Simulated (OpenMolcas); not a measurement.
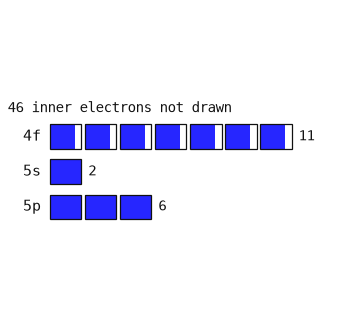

The outer shells of the leading configuration of the lowest level: a box for each of the 2l + 1 orbitals, shaded by the share of the shell that is filled, with the electron count at the right.

# Er³⁺: multiconfigurational calculation (part 1 of 2)

System: Er³⁺, among 6 point charges of −1.5 e at 2.65 Å, trigonal antiprism (D3d), axial distortion 1.14, whose field is part of the energies.
Method: state-averaged CASSCF, active space 11 electrons in the shell 4f, basis ANO-RCC-VDZP, DKH2 scalar Hamiltonian, spin-orbit coupling by RASSI with atomic mean-field integrals (OpenMolcas).

**Input**
```
&GATEWAY
Coord
1

Er 0.0 0.0 0.0
Basis=ANO-RCC-VDZP
Group=XYZ
NoMove
AngMom=0.0 0.0 0.0
AMFI
XField
3 Angstrom 0
0.000000 2.348409 1.227792 -1.500000
2.033782 -1.174205 1.227792 -1.500000
2.033782 1.174205 -1.227792 -1.500000
&SEWARD
&RASSCF
FileOrb=start.orb
Symmetry=2
Spin=4
nActEl=11 0 0
Inactive=15 12
Ras2=0 7
CIRoot=35 35 1
SDav=35
CIMx=300
Iter=120 100
PrWF=0.3
OrbListing=Nothing
MaxOrb=0
>>> COPY $Project.JobIph JOB001
&RASSCF
FileOrb=start.orb
Symmetry=2
Spin=2
nActEl=11 0 0
Inactive=15 12
Ras2=0 7
CIRoot=112 112 1
SDav=112
CIMx=300
Iter=120 100
PrWF=0.3
OrbListing=Nothing
MaxOrb=0
CIOnly
>>> COPY $Project.JobIph JOB002
&RASSI
NrOfJobIphs=2 30 64
1 2 3 4 5 6 7 8 9 10 11 12 13 14 15 16 17 18 19 20 21 22 23 24 25 26 27
28 29 30
1 2 3 4 5 6 7 8 9 10 11 12 13 14 15 16 17 18 19 20 21 22 23 24 25 26 27
28 29 30 31 32 33 34 35 36 37 38 39 40 41 42 43 44 45 46 47 48 49 50 51
52 53 54 55 56 57 58 59 60 61 62 63 64
IphNames
JOB001
JOB002
EJob
SpinOrbit
DIPRint=1.0
SOCoupling=1000.0
Subsets=2
Property=9
'ANGMOM' 1 'ANGMOM' 2 'ANGMOM' 3 'MLTPL  1' 1 'MLTPL  1' 2 'MLTPL  1' 3
'AMFI' 1 'AMFI' 2 'AMFI' 3
SOProperty=3
'ANGMOM' 1 'ANGMOM' 2 'ANGMOM' 3
```

The file start.orb holds starting orbitals from an earlier step. A driver script formed the levels outside the program, from RASSI's spin-orbit matrix and the active-space energies, averaged over the components of each term or state.

Command:
```bash
OMP_NUM_THREADS=1 MOLCAS_MEM=2252 MOLCAS_PROJECT=a pymolcas a.inp > a.log  # once for each step of the input, in one work folder
```

**Output (extracts)**
```
--- SEWARD ---
Basis set label: ER.ANO-RCC...7S6P4D2F1G.

      Electronic valence basis set:
      ------------------
      Associated Effective Charge  68.000000 au
      Associated Actual Charge     68.000000 au
      Nuclear Model: Point charge

      Shell  nPrim  nBasis  Cartesian Spherical Contaminant
         s      25       7        X
         p      22       6        X
         d      15       4                 X
         f      11       2                 X
         g       4       1                 X
                  Relativistic Douglas-Kroll-Hess integrals:
                    - DKH order of Hamiltonian: 2
                    - DKH order of Properties : 0
                  Atomic mean-field integrals
--- RASSCF ---
Wave function specifications:
      -----------------------------

      Number of closed shell electrons          54
      Number of electrons in active shells      11
      Max number of holes in RAS1 space          0
      Max nr of electrons in RAS3 space          0
      Number of inactive orbitals               27
      Number of active orbitals                  7
      Number of secondary orbitals              34
      Spin quantum number                      1.5
      State symmetry                             2
Orbital specifications:
      -----------------------

      Symmetry species                           1   2
                                                ag  au
      Frozen orbitals                            0   0
      Inactive orbitals                         15  12
      Active orbitals                            0   7
      RAS1 orbitals                              0   0
      RAS2 orbitals                              0   7
      RAS3 orbitals                              0   0
      Secondary orbitals                        21  13
      Deleted orbitals                           0   0
      Number of basis functions                 36  32
      Number of CSFs                            35
      Number of root(s) required                35
      Iter CI   SX   CI       RASSCF       Energy    max ROT     max BLB   max BLB  Level Ln srch  Step   QN
          iter iter root      energy       change     param      element    value   shift minimum  type update
 Nr of preliminary CI iterations:   1
      Total energies have been shifted. Add               -13000.00 au
        1   1    8    0   -78.10361033    0.00E+00  -6.64E-02   13  26 2  3.72E-01*  0.00   0.00    SX    NO
        2   1   10    0   -78.13668763   -3.31E-02*  7.30E-02   16  29 2 -3.66E-01*  0.00   0.00    SX    NO
        3   1    8    0   -78.11599491    2.07E-02*  7.36E-02   14  27 2  4.09E-01*  0.00   0.00    SX    NO
        4   1   10    0   -78.12232906   -6.33E-03*  7.58E-02   16  29 2 -3.81E-01*  0.00   0.00    SX    NO
        5   1    8    0   -78.10138112    2.09E-02*  4.11E-02   16  29 2  4.32E-01*  0.00   0.49    SX   YES
        6   1    8    0   -78.25575408   -1.54E-01*  2.42E-03   16  29 2 -2.27E-02*  0.00   0.94    QN   YES
        7   1    7    0   -78.25628791   -5.34E-04*  5.30E-04   16  29 2  5.25E-03*  0.00   0.85    QN   YES
        8   1    6    0   -78.25630918   -2.13E-05* -3.30E-05   12  25 2  1.64E-04*  0.00   1.02    QN   YES
        9   1    4    0   -78.25630924   -6.15E-08*  4.07E-06   12  25 2  2.28E-05   0.00   1.10    QN   YES
       10   1    3    0   -78.25630924   -6.53E-10   1.10E-06   15  17 1  7.62E-07   0.00   1.01    QN   YES
      Convergence after 10 iterations
       11   1    3    0   -78.25630924   -1.27E-11   1.10E-06   16  25 2 -1.29E-07   0.00   1.01    QN   YES
      Natural orbitals and occupation numbers for root  1
      sym 2:   1.492376   1.566409   1.433593   1.999991   1.433594   1.566409   1.507628
      Natural orbitals and occupation numbers for root  2
      sym 2:   1.503553   1.560918   1.439082   2.000000   1.439082   1.560918   1.496447
      Natural orbitals and occupation numbers for root  3
      sym 2:   1.490141   1.491717   1.977700   1.032904   1.978254   1.508097   1.521187
::    RASSCF root number  1 Total energy: -13078.34013878
::    RASSCF root number  2 Total energy: -13078.34013742
::    RASSCF root number  3 Total energy: -13078.33960166
::    RASSCF root number  4 Total energy: -13078.33960166
::    RASSCF root number  5 Total energy: -13078.33912775
::    RASSCF root number  6 Total energy: -13078.33912775
::    RASSCF root number  7 Total energy: -13078.33892243
::    RASSCF root number  8 Total energy: -13078.33861069
::    RASSCF root number  9 Total energy: -13078.33852441
::    RASSCF root number 10 Total energy: -13078.33852441
::    RASSCF root number 11 Total energy: -13078.33840902
::    RASSCF root number 12 Total energy: -13078.33840902
::    RASSCF root number 13 Total energy: -13078.33835847
::    RASSCF root number 14 Total energy: -13078.25738224
::    RASSCF root number 15 Total energy: -13078.25710164
::    RASSCF root number 16 Total energy: -13078.25710164
::    RASSCF root number 17 Total energy: -13078.25635955
::    RASSCF root number 18 Total energy: -13078.25630279
::    RASSCF root number 19 Total energy: -13078.25630279
::    RASSCF root number 20 Total energy: -13078.25542005
::    RASSCF root number 21 Total energy: -13078.25525237
::    RASSCF root number 22 Total energy: -13078.20962224
::    RASSCF root number 23 Total energy: -13078.20941462
::    RASSCF root number 24 Total energy: -13078.20941462
::    RASSCF root number 25 Total energy: -13078.20904758
::    RASSCF root number 26 Total energy: -13078.20896905
::    RASSCF root number 27 Total energy: -13078.20896905
::    RASSCF root number 28 Total energy: -13078.20844805
::    RASSCF root number 29 Total energy: -13078.20844613
::    RASSCF root number 30 Total energy: -13078.20844613
--- RASSCF ---
Wave function specifications:
      -----------------------------

      Number of closed shell electrons          54
      Number of electrons in active shells      11
      Max number of holes in RAS1 space          0
      Max nr of electrons in RAS3 space          0
      Number of inactive orbitals               27
      Number of active orbitals                  7
      Number of secondary orbitals              34
      Spin quantum number                      0.5
      State symmetry                             2
Orbital specifications:
      -----------------------

      Symmetry species                           1   2
                                                ag  au
      Frozen orbitals                            0   0
      Inactive orbitals                         15  12
      Active orbitals                            0   7
      RAS1 orbitals                              0   0
      RAS2 orbitals                              0   7
      RAS3 orbitals                              0   0
      Secondary orbitals                        21  13
      Deleted orbitals                           0   0
      Number of basis functions                 36  32
      Number of CSFs                           112
      Number of root(s) required               112
      Iter CI   SX   CI       RASSCF       Energy    max ROT     max BLB   max BLB  Level Ln srch  Step   QN
          iter iter root      energy       change     param      element    value   shift minimum  type update
 Nr of preliminary CI iterations:   1
        1   1    0    0-13078.13140702    0.00E+00   0.00E+00   19  32 2 -1.16E-02*  0.00   0.00    SX    NO
      Natural orbitals and occupation numbers for root  1
      sym 2:   1.539263   1.551281   1.618115   1.551281   1.618115   1.568332   1.553614
      Natural orbitals and occupation numbers for root  2
      sym 2:   1.534928   1.565380   1.599308   1.549279   1.588725   1.615182   1.547197
      Natural orbitals and occupation numbers for root  3
      sym 2:   1.534544   1.564333   1.586302   1.616017   1.600292   1.549983   1.548529
::    RASSCF root number  1 Total energy: -13078.25799677
::    RASSCF root number  2 Total energy: -13078.25797758
::    RASSCF root number  3 Total energy: -13078.25797758
::    RASSCF root number  4 Total energy: -13078.25792413
::    RASSCF root number  5 Total energy: -13078.25792413
::    RASSCF root number  6 Total energy: -13078.25784066
::    RASSCF root number  7 Total energy: -13078.25783306
::    RASSCF root number  8 Total energy: -13078.25768260
::    RASSCF root number  9 Total energy: -13078.25768260
::    RASSCF root number 10 Total energy: -13078.25742961
::    RASSCF root number 11 Total energy: -13078.25742961
::    RASSCF root number 12 Total energy: -13078.23161771
::    RASSCF root number 13 Total energy: -13078.23150800
::    RASSCF root number 14 Total energy: -13078.23150800
::    RASSCF root number 15 Total energy: -13078.23116040
::    RASSCF root number 16 Total energy: -13078.23116040
::    RASSCF root number 17 Total energy: -13078.23053658
::    RASSCF root number 18 Total energy: -13078.23052476
::    RASSCF root number 19 Total energy: -13078.22964501
::    RASSCF root number 20 Total energy: -13078.22964501
::    RASSCF root number 21 Total energy: -13078.21934495
::    RASSCF root number 22 Total energy: -13078.21934495
::    RASSCF root number 23 Total energy: -13078.21796810
::    RASSCF root number 24 Total energy: -13078.21796787
::    RASSCF root number 25 Total energy: -13078.21688282
::    RASSCF root number 26 Total energy: -13078.21688282
::    RASSCF root number 27 Total energy: -13078.21604871
::    RASSCF root number 28 Total energy: -13078.21604871
::    RASSCF root number 29 Total energy: -13078.21546883
::    RASSCF root number 30 Total energy: -13078.21537807
```

(Continued in part 2.) Outcome of the run: converged.

The OpenMolcas run behind this took 26 s (wall time) on one thread of Arm Neoverse V1. The host was shared with other jobs.
